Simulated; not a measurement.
## C6H10O2Zn: molecular dynamics (part 1 of 2)

The run: molecular dynamics of C6H10O2Zn. Method and program: RKS revPBE-d3bj/def2-SVP.

The geometry comes from this level: PBE0-D4/def2-TZVP. Figures and captions count atoms from 1; the log counts them from 0 in places.

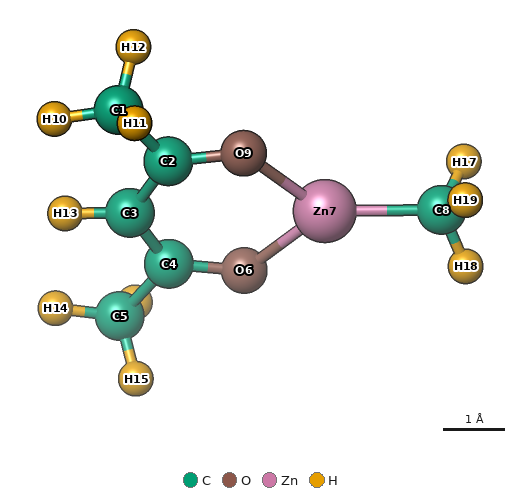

The starting structure (ball-and-stick view, seen at a tilt; atoms are numbered from 1 in the order of the input). Sticks mark near contacts.

The input
```yaml
crystal:
  periodic: [false, false, false]
  atoms:
    - {symbol: C, position_ang: [2.516124, 1.089874, -1.094729]}
    - {symbol: C, position_ang: [1.244249, 0.514470, -0.549306]}
    - {symbol: C, position_ang: [0.422767, 1.313454, 0.252014]}
    - {symbol: C, position_ang: [-0.785971, 0.904719, 0.824037]}
    - {symbol: C, position_ang: [-1.562061, 1.873789, 1.663576]}
    - {symbol: O, position_ang: [-1.308458, -0.243327, 0.698098]}
    - {symbol: Zn, position_ang: [-0.554868, -1.728525, -0.328969]}
    - {symbol: C, position_ang: [-1.142330, -3.550387, -0.679200]}
    - {symbol: O, position_ang: [1.011506, -0.689168, -0.871733]}
    - {symbol: H, position_ang: [2.674058, 2.123180, -0.790119]}
    - {symbol: H, position_ang: [3.356463, 0.477830, -0.758632]}
    - {symbol: H, position_ang: [2.494526, 1.030400, -2.185508]}
    - {symbol: H, position_ang: [0.747933, 2.326043, 0.444959]}
    - {symbol: H, position_ang: [-1.075400, 2.844614, 1.742502]}
    - {symbol: H, position_ang: [-1.696971, 1.450981, 2.662034]}
    - {symbol: H, position_ang: [-2.558479, 1.999090, 1.233058]}
    - {symbol: H, position_ang: [-1.682767, -3.601715, -1.627550]}
    - {symbol: H, position_ang: [-1.810117, -3.905181, 0.108204]}
    - {symbol: H, position_ang: [-0.290213, -4.230143, -0.742734]}
basis:
  gaussian: {orbitals: def2-SVP}
hamiltonian: {xc: {name: revPBE}, dispersion: d3bj}
md: {timestep: 2 fs, n_steps: 20, ensemble: nvt_nose_hoover, temperature: 300, initial_velocities: maxwell_boltzmann, seed: 430}
```

Run as:
```bash
dft run in.yaml --threads 4 --pin off --events-out ev --progress --plain --max-ram 46080MiB --backend cuda --devices 0, --max-vram 37GiB
```

Output
```
Functional definition: revPBE
  name "revPBE"
  cite "Zhang & Yang, Phys. Rev. Lett. 80, 890 (1998) doi:10.1103/PhysRevLett.80.890"
  cite "Perdew, Burke & Ernzerhof, Phys. Rev. Lett. 77, 3865 (1996) doi:10.1103/PhysRevLett.77.3865"
  parameter kappa = 1.245
  parameter beta = 0.06672455060314922
  exchange = pbe_x(kappa = kappa, mu = beta*pi^2/3)
  correlation = pbe_c(beta = beta)
2172 factors; their error is unknown
mean field evaluation 1: about -58854.5183 eV, gradient 1.1e2 eV
mean field evaluation 2: about -58818.0557 eV, gradient 1.6e2 eV
mean field evaluation 4: about -58878.7074 eV, gradient 1.9e1 eV
mean field evaluation 8: about -58879.4156 eV, gradient 2.8e-1 eV
mean field evaluation 16: about -58879.3113 eV, gradient 2.1e-3 eV
mean field -58879.31132808 eV, -2163.7747814762 hartree, gradient 1.2e-5 eV, S^2 0.000000; 0 other end points of the search recorded, 0 dependent functions left out
the calculation of the forces begins
reference -58879.31139911 eV, -2163.7747840868 hartree; 46, 46 occupied and 147, 147 virtual orbitals, 2172 factors
md step     0: t =     0.00 fs  T =   300.0 K  F+E_penalty+E_count = -58880.43552710 eV  E_kin = 0.659226 eV  conserved = -58879.77630110 eV  (33 SCF iters)
these checks for a lower state are left out or cut short: starts, cluster_reference, orbital_swaps, neighbouring_geometries, increment
2172 factors; their error is unknown
mean field -58879.02111881 eV, -2163.7641164822 hartree, gradient 1.3e-5 eV, S^2 0.000000; 0 other end points of the search recorded, 0 dependent functions left out
[... from here on the field's lines of each further geometry are left out, up to the last ...]
md step     1: t =     2.00 fs  T =   213.0 K  F+E_penalty+E_count = -58880.14264496 eV  E_kin = 0.468032 eV  conserved = -58879.67462668 eV  (33 SCF iters, 5 dispersion substeps)
md step     2: t =     4.00 fs  T =   159.0 K  F+E_penalty+E_count = -58880.02595123 eV  E_kin = 0.349414 eV  conserved = -58879.67664843 eV  (33 SCF iters, 5 dispersion substeps)
md step     3: t =     6.00 fs  T =   213.6 K  F+E_penalty+E_count = -58880.20644309 eV  E_kin = 0.469397 eV  conserved = -58879.73740368 eV  (33 SCF iters, 5 dispersion substeps)
md step     4: t =     8.00 fs  T =   133.1 K  F+E_penalty+E_count = -58879.94084895 eV  E_kin = 0.292450 eV  conserved = -58879.64907921 eV  (33 SCF iters, 5 dispersion substeps)
md step     5: t =    10.00 fs  T =   212.4 K  F+E_penalty+E_count = -58880.21585514 eV  E_kin = 0.466628 eV  conserved = -58879.75039303 eV  (33 SCF iters, 5 dispersion substeps)
md step     6: t =    12.00 fs  T =   217.8 K  F+E_penalty+E_count = -58880.18150878 eV  E_kin = 0.478632 eV  conserved = -58879.70476131 eV  (33 SCF iters, 5 dispersion substeps)
md step     7: t =    14.00 fs  T =   156.6 K  F+E_penalty+E_count = -58880.02319536 eV  E_kin = 0.344051 eV  conserved = -58879.68175062 eV  (34 SCF iters, 5 dispersion substeps)
md step     8: t =    16.00 fs  T =   212.4 K  F+E_penalty+E_count = -58880.18256016 eV  E_kin = 0.466765 eV  conserved = -58879.71926352 eV  (34 SCF iters, 5 dispersion substeps)
md step     9: t =    18.00 fs  T =   183.7 K  F+E_penalty+E_count = -58880.10740698 eV  E_kin = 0.403579 eV  conserved = -58879.70833198 eV  (34 SCF iters, 5 dispersion substeps)
md step    10: t =    20.00 fs  T =   188.7 K  F+E_penalty+E_count = -58880.11016191 eV  E_kin = 0.414743 eV  conserved = -58879.70102485 eV  (35 SCF iters, 5 dispersion substeps)
md step    11: t =    22.00 fs  T =   244.0 K  F+E_penalty+E_count = -58880.25020083 eV  E_kin = 0.536114 eV  conserved = -58879.72111375 eV  (34 SCF iters, 5 dispersion substeps)
md step    12: t =    24.00 fs  T =   179.5 K  F+E_penalty+E_count = -58880.07789694 eV  E_kin = 0.394511 eV  conserved = -58879.69188989 eV  (33 SCF iters, 5 dispersion substeps)
md step    13: t =    26.00 fs  T =   175.0 K  F+E_penalty+E_count = -58880.06902417 eV  E_kin = 0.384463 eV  conserved = -58879.69442757 eV  (34 SCF iters, 5 dispersion substeps)
md step    14: t =    28.00 fs  T =   173.7 K  F+E_penalty+E_count = -58880.09880716 eV  E_kin = 0.381602 eV  conserved = -58879.72854540 eV  (34 SCF iters, 5 dispersion substeps)
md step    15: t =    30.00 fs  T =   125.2 K  F+E_penalty+E_count = -58879.93421302 eV  E_kin = 0.275212 eV  conserved = -58879.67172234 eV  (34 SCF iters, 5 dispersion substeps)
md step    16: t =    32.00 fs  T =   186.3 K  F+E_penalty+E_count = -58880.11192228 eV  E_kin = 0.409280 eV  conserved = -58879.71696857 eV  (33 SCF iters, 5 dispersion substeps)
md step    17: t =    34.00 fs  T =   185.6 K  F+E_penalty+E_count = -58880.09999846 eV  E_kin = 0.407865 eV  conserved = -58879.70851110 eV  (34 SCF iters, 5 dispersion substeps)
md step    18: t =    36.00 fs  T =   165.2 K  F+E_penalty+E_count = -58880.02483974 eV  E_kin = 0.362977 eV  conserved = -58879.68030485 eV  (34 SCF iters, 5 dispersion substeps)
md step    19: t =    38.00 fs  T =   203.3 K  F+E_penalty+E_count = -58880.15241874 eV  E_kin = 0.446664 eV  conserved = -58879.72651953 eV  (38 SCF iters, 5 dispersion substeps)
the calculation of the forces begins
reference -58878.90921234 eV, -2163.7600039954 hartree; 46, 46 occupied and 147, 147 virtual orbitals, 2172 factors
2172 factors; their error is unknown
mean field evaluation 192: about -58815.2903 eV, gradient 1.7e2 eV
mean field -58878.90914043 eV, -2163.7600013529 hartree, gradient 2.5e-5 eV, S^2 0.000000; 1 other end points of the search recorded, 0 dependent functions left out
the calculation of the forces begins
reference -58878.90921234 eV, -2163.7600039953 hartree; 46, 46 occupied and 147, 147 virtual orbitals, 2172 factors
md step    20: t =    40.00 fs  T =   153.4 K  F+E_penalty+E_count = -58880.00549737 eV  E_kin = 0.337062 eV  conserved = -58879.69156643 eV  (36 SCF iters, 5 dispersion substeps)
```

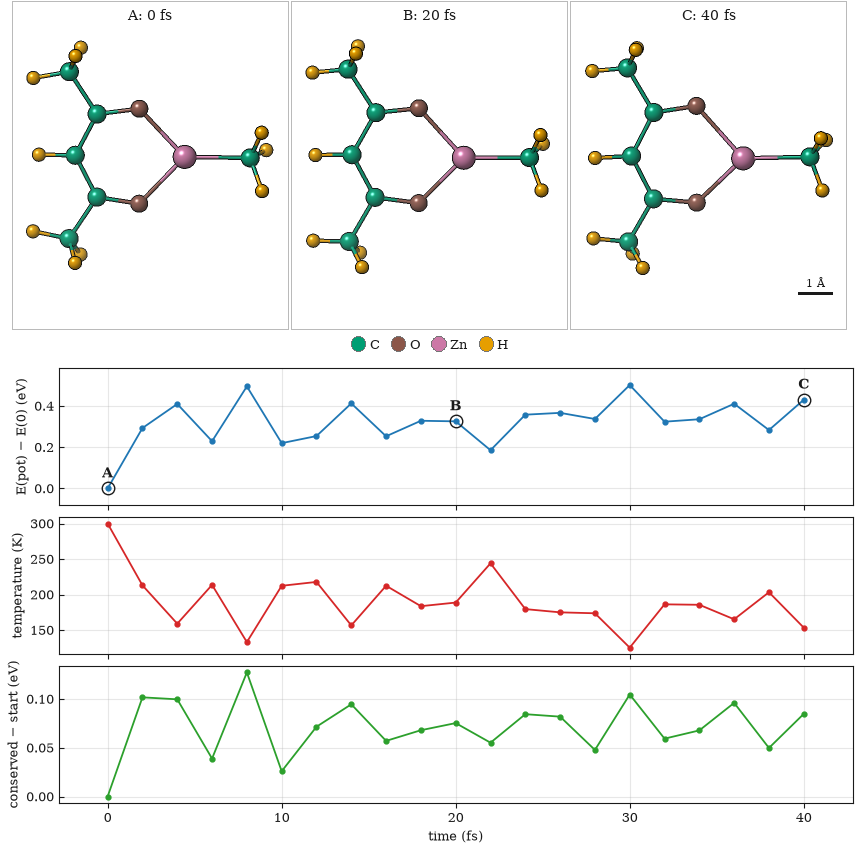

Frames of the molecular dynamics (ball-and-stick, seen at a tilt) above the curves, on which the letters mark them. The trajectory kept here has 21 frames over 40 fs. The temperature starts at 300 K, ranges from 125 to 300 K and averages 180 K over the second half. The potential energy ends 0.430 eV above its first value. The conserved quantity stays within 0.13 eV. After an unweighted best fit of the last frame on the first, the root-mean-square displacement is 0.21 Å.

```
Total energy: -58880.00556928 eV, -2163.8002943697 hartree
Atom 0 at     2.592825     1.082466    -1.185598 Å, force    -0.867318    -1.078926     0.456652 eV/Å
Atom 1 at     1.305271     0.533057    -0.559384 Å, force    -0.043274     0.660879     0.423175 eV/Å
Atom 2 at     0.533552     1.288632     0.406292 Å, force    -0.897637    -0.808661    -0.007163 eV/Å
Atom 3 at    -0.788800     0.938413     0.886095 Å, force     0.758716    -0.640473    -1.787394 eV/Å
Atom 4 at    -1.646626     1.847607     1.709289 Å, force     0.215989    -1.214659     1.037352 eV/Å
Atom 5 at    -1.396598    -0.148610     0.536297 Å, force     0.100299    -0.331611     0.286207 eV/Å
Atom 6 at    -0.577104    -1.745035    -0.291139 Å, force     0.180072     0.098347    -0.457526 eV/Å
Atom 7 at    -1.090026    -3.630290    -0.657506 Å, force     1.391403     1.194818     1.944609 eV/Å
Atom 8 at     1.008608    -0.617251    -1.018282 Å, force    -0.680640    -0.781745     0.315069 eV/Å
Atom 9 at     2.826399     2.073547    -0.928056 Å, force     0.471940     1.981350     0.987763 eV/Å
Atom 10 at     3.441641     0.420821    -0.946636 Å, force     0.073079    -0.161822    -0.122162 eV/Å
Atom 11 at     2.429512     1.135509    -2.254283 Å, force    -0.012365    -0.425669    -0.974830 eV/Å
Atom 12 at     0.886190     2.249539     0.749584 Å, force     0.508916     0.587884     0.050485 eV/Å
Atom 13 at    -1.104490     2.697654     2.040296 Å, force     0.824418     1.399236     0.592743 eV/Å
Atom 14 at    -1.959074     1.250606     2.614239 Å, force    -0.058753     0.406713    -0.452469 eV/Å
Atom 15 at    -2.534727     2.195429     1.191224 Å, force    -0.628985    -0.041047    -0.514103 eV/Å
Atom 16 at    -1.333219    -3.781531    -1.654927 Å, force    -1.096898    -0.198702    -2.626692 eV/Å
Atom 17 at    -1.859651    -3.935210     0.023829 Å, force    -1.225013    -0.275714     0.534593 eV/Å
Atom 18 at    -0.289324    -4.340102    -0.486739 Å, force     0.986052    -0.370196     0.313691 eV/Å
Dipole moment:     0.116151     0.401651     0.185869 e Å
```

Trajectory as extended XYZ (Å, eV, eV/Å), 21 frames, from step=0 to step=20
```
19
Properties=species:S:1:pos:R:3:forces:R:3 step=0 time_fs=0.0 energy=-58880.43553 temperature=300.0
C     2.5161    1.0899   -1.0947   -0.0088   0.0793   0.0374
C     1.2442    0.5145   -0.5493    0.3255   0.4147  -0.0404
C     0.4228    1.3135    0.2520    0.0884   0.2702   0.0534
C    -0.7860    0.9047    0.8240   -0.0410   0.4844   0.2060
C    -1.5621    1.8738    1.6636    0.0561   0.0676  -0.0064
O    -1.3085   -0.2433    0.6981   -0.6769  -0.9277   0.0489
Zn   -0.5549   -1.7285   -0.3290   -0.0727  -0.2506  -0.0306
C    -1.1423   -3.5504   -0.6792    0.1300   0.4171   0.0683
O     1.0115   -0.6892   -0.8717    0.0342  -1.0662  -0.4331
H     2.6741    2.1232   -0.7901    0.1251   0.5339   0.1310
H     3.3565    0.4778   -0.7586    0.4531  -0.3066   0.1412
H     2.4945    1.0304   -2.1855    0.0272  -0.0339  -0.5630
H     0.7479    2.3260    0.4450    0.1808   0.5627   0.1073
H    -1.0754    2.8446    1.7425    0.2123   0.5155   0.0702
H    -1.6970    1.4510    2.6620   -0.1029  -0.1977   0.5171
H    -2.5585    1.9991    1.2331   -0.5262   0.0712  -0.1861
H    -1.6828   -3.6017   -1.6276   -0.2935  -0.0536  -0.5052
H    -1.8101   -3.9052    0.1082   -0.3612  -0.2025   0.4199
H    -0.2902   -4.2301   -0.7427    0.4506  -0.3778  -0.0361
19
Properties=species:S:1:pos:R:3:forces:R:3 step=1 time_fs=2.0 energy=-58880.14264 temperature=213.0
C     2.5212    1.0814   -1.1022    0.2147   2.0245  -0.0299
C     1.2427    0.5182   -0.5525    0.2154  -0.0508   0.0918
C     0.4273    1.3268    0.2680    0.1744  -1.7707  -0.7889
C    -0.7772    0.9019    0.8236   -0.4756   0.8969   0.3765
C    -1.5742    1.8562    1.6604    0.6040   2.4349  -0.7510
O    -1.3119   -0.2330    0.6905   -0.6518  -1.4195  -0.1476
Zn   -0.5556   -1.7287   -0.3267   -0.1152  -0.1382   0.0064
C    -1.1298   -3.5443   -0.6722   -1.3773  -0.8942  -0.9532
O     1.0055   -0.6945   -0.8781    0.0873  -0.4037  -0.2810
H     2.6586    2.1835   -0.7337   -0.0178  -1.5655  -0.7923
H     3.3891    0.4884   -0.7829    0.2099  -0.2346   0.2005
H     2.5062    1.0167   -2.2243   -0.0116   0.2113   0.4407
H     0.7727    2.2883    0.4661    0.6052   2.1137   0.4520
H    -1.0109    2.8704    1.7637   -1.0106  -1.2433  -0.1112
H    -1.6987    1.4395    2.6376   -0.2217  -0.5377   1.3111
H    -2.6020    2.0053    1.2332    0.4630   0.0072   0.0965
H    -1.7432   -3.6033   -1.6821    1.1635   0.0346   1.4190
H    -1.8745   -3.9263    0.1045    0.7586   0.2716  -0.4728
H    -0.2448   -4.2443   -0.7238   -0.6144   0.2635  -0.0665
19
Properties=species:S:1:pos:R:3:forces:R:3 step=2 time_fs=4.0 energy=-58880.02595 temperature=159.0
C     2.5269    1.0795   -1.1098    0.5673   1.8178   0.0319
C     1.2419    0.5218   -0.5555    0.2718  -0.5406   0.0766
C     0.4324    1.3344    0.2814    1.2806  -0.2123  -0.7448
C    -0.7700    0.9019    0.8243   -0.9820   0.9578   0.5150
C    -1.5844    1.8464    1.6549    0.5263   2.2116   0.5263
O    -1.3169   -0.2260    0.6826   -0.5061  -1.5422  -0.2820
Zn   -0.5564   -1.7290   -0.3245   -0.1563  -0.0831   0.0365
C    -1.1218   -3.5411   -0.6683   -1.7265  -1.3367  -0.9757
O     0.9996   -0.7008   -0.8852    0.1672   0.2842  -0.1195
H     2.6425    2.1839   -0.7077    0.0891  -1.7165  -1.0480
H     3.4298    0.4901   -0.7995   -0.4472   0.0963   0.0775
H     2.5174    1.0111   -2.2463   -0.0543   0.3267   0.8459
H     0.8207    2.3315    0.5046   -0.1728   0.1746   0.0528
H    -0.9852    2.8485    1.7806   -1.2856  -1.2913  -0.1482
H    -1.7089    1.4075    2.6635   -0.0946  -0.0341   0.0955
H    -2.6278    2.0117    1.2371    0.8667  -0.0550   0.1779
H    -1.7591   -3.6035   -1.6824    1.4852   0.0612   1.5384
H    -1.9099   -3.9371    0.0827    1.1621   0.4161  -0.5552
H    -0.2230   -4.2484   -0.7073   -0.9910   0.4653  -0.1009
19
Properties=species:S:1:pos:R:3:forces:R:3 step=3 time_fs=6.0 energy=-58880.20644 temperature=213.6
C     2.5344    1.0834   -1.1173    0.4035   0.1042   0.1557
C     1.2419    0.5237   -0.5581    0.4277  -0.8609   0.0017
C     0.4416    1.3413    0.2925    1.8446   0.9036  -0.5084
C    -0.7659    0.9050    0.8267   -1.2976   0.7011   0.4808
C    -1.5930    1.8437    1.6511    0.2654   0.3473   1.7161
O    -1.3231   -0.2228    0.6740   -0.2450  -1.2622  -0.3224
Zn   -0.5573   -1.7294   -0.3222   -0.1912  -0.1036   0.0585
C    -1.1193   -3.5422   -0.6675   -0.9663  -0.6509  -0.2912
O     0.9942   -0.7064   -0.8926    0.2446   0.8584   0.0241
H     2.6297    2.1185   -0.7218    0.3222  -0.0471  -0.5337
H     3.4533    0.4954   -0.8131   -0.7343   0.1816   0.0417
H     2.5266    1.0180   -2.2359   -0.0923   0.3040   0.3480
H     0.8620    2.3814    0.5451   -0.7800  -1.3326  -0.3347
H    -1.0086    2.7772    1.7918   -0.5204   0.2058   0.0357
H    -1.7228    1.3741    2.6929    0.0176   0.4292  -1.0020
H    -2.6205    2.0160    1.2478    0.4062  -0.0242  -0.0471
H    -1.7180   -3.6015   -1.6237    0.7425   0.0287   0.0854
H    -1.9007   -3.9319    0.0396    0.6058   0.1425   0.2113
H    -0.2391   -4.2346   -0.6947   -0.4531   0.0752  -0.1194
19
Properties=species:S:1:pos:R:3:forces:R:3 step=4 time_fs=8.0 energy=-58879.94085 temperature=133.1
C     2.5433    1.0876   -1.1243   -0.3831  -2.3673   0.0342
C     1.2433    0.5228   -0.5608    0.5535  -0.8576  -0.0168
C     0.4567    1.3511    0.3019    1.2597   0.2779  -0.4237
C    -0.7660    0.9104    0.8307   -1.1520   0.3157   0.1774
C    -1.6007    1.8421    1.6527   -0.1474  -1.9278   1.6873
O    -1.3300   -0.2227    0.6647    0.0484  -0.7014  -0.2567
Zn   -0.5582   -1.7298   -0.3198   -0.2052  -0.1594   0.0624
C    -1.1198   -3.5454   -0.6677    0.8093   0.7070   1.3939
O     0.9893   -0.7099   -0.8999    0.3104   1.2214   0.1198
H     2.6293    2.0513   -0.7563    0.5672   2.7504   0.5627
H     3.4488    0.5077   -0.8252   -0.3689  -0.1050   0.1606
H     2.5322    1.0365   -2.2121   -0.1218   0.1775  -0.6607
H     0.8735    2.3802    0.5728   -0.6659  -1.1727  -0.3689
H    -1.0520    2.7137    1.8044    0.8827   2.4549   0.4081
H    -1.7359    1.3571    2.6840   -0.0082   0.3988  -0.9344
H    -2.5975    2.0194    1.2567   -0.4945   0.0737  -0.4256
H    -1.6486   -3.5983   -1.5617   -0.9375  -0.0694  -2.7477
H    -1.8683   -3.9213    0.0046   -0.5646  -0.3761   1.3180
H    -0.2725   -4.2179   -0.6867    0.6176  -0.6407  -0.0898
19
Properties=species:S:1:pos:R:3:forces:R:3 step=5 time_fs=10.0 energy=-58880.21586 temperature=212.4
C     2.5509    1.0842   -1.1312   -0.9848  -0.4150   0.5441
C     1.2465    0.5191   -0.5636    0.5635  -0.4835   0.0842
C     0.4759    1.3619    0.3100   -0.2426  -1.9209  -0.6508
C    -0.7699    0.9167    0.8352   -0.5471  -0.0543  -0.3164
C    -1.6088    1.8343    1.6598    0.7385  -0.1079   0.7685
O    -1.3367   -0.2242    0.6547    0.2786  -0.0675  -0.1154
Zn   -0.5594   -1.7303   -0.3175   -0.1734  -0.1674   0.0523
C    -1.1178   -3.5463   -0.6633    0.2160   0.6844   0.4796
O     0.9852   -0.7105   -0.9070    0.3498   1.3183   0.1521
H     2.6506    2.0893   -0.7693    0.3578   1.1819   0.1343
H     3.4301    0.5159   -0.8311    0.3688  -0.5450   0.3299
H     2.5332    1.0618   -2.2137   -0.1135   0.0431  -0.8942
H     0.8595    2.3341    0.5864    0.1131   0.5355   0.0176
H    -1.0616    2.7442    1.8326    0.2157   1.1698   0.1916
H    -1.7494    1.3555    2.6393   -0.1965  -0.1694   0.3168
H    -2.5935    2.0257    1.2493   -0.6272   0.0703  -0.4876
H    -1.6150   -3.5977   -1.6050   -0.5287  -0.0336  -1.6240
H    -1.8576   -3.9251    0.0200   -0.6394  -0.3241   1.0528
H    -0.2823   -4.2258   -0.6821    0.8514  -0.7147  -0.0353
19
Properties=species:S:1:pos:R:3:forces:R:3 step=6 time_fs=12.0 energy=-58880.18151 temperature=217.8
C     2.5554    1.0795   -1.1364   -0.7049   1.9313   0.2546
C     1.2515    0.5139   -0.5660    0.5039   0.0769   0.2220
C     0.4943    1.3665    0.3160   -1.5144  -3.4968  -0.7807
C    -0.7754    0.9230    0.8387    0.1524  -0.3706  -0.7408
C    -1.6146    1.8262    1.6694    0.9218   2.6404  -0.4148
O    -1.3427   -0.2259    0.6444    0.4095   0.4808   0.0460
Zn   -0.5606   -1.7309   -0.3151   -0.1161  -0.1394   0.0286
C    -1.1151   -3.5450   -0.6575   -0.8317  -0.7873  -1.0438
O     0.9820   -0.7079   -0.9136    0.3589   1.1715   0.1256
H     2.6857    2.1727   -0.7772   -0.0069  -1.3246  -0.5014
H     3.4255    0.5033   -0.8243    0.4239  -0.4654   0.2040
H     2.5298    1.0889   -2.2495   -0.0392  -0.1049   0.1338
H     0.8499    2.3085    0.6006    0.7005   1.7928   0.3370
H    -1.0630    2.8196    1.8682   -0.7998  -0.9783  -0.1969
H    -1.7705    1.3473    2.6068   -0.3928  -0.6827   1.4697
H    -2.6136    2.0346    1.2232    0.2353  -0.1170  -0.0671
H    -1.6016   -3.5985   -1.7104    0.5067   0.0166   1.2180
H    -1.8713   -3.9413    0.0758    0.3058   0.2200  -0.3160
H    -0.2595   -4.2611   -0.6789   -0.1130   0.1366   0.0221
```

The run behind this (19 atoms in its input) took 51 s of wall time on one NVIDIA H100 GPU, with 4 threads of AMD EPYC 7R13. The host and GPU were shared, and the program was a development build.
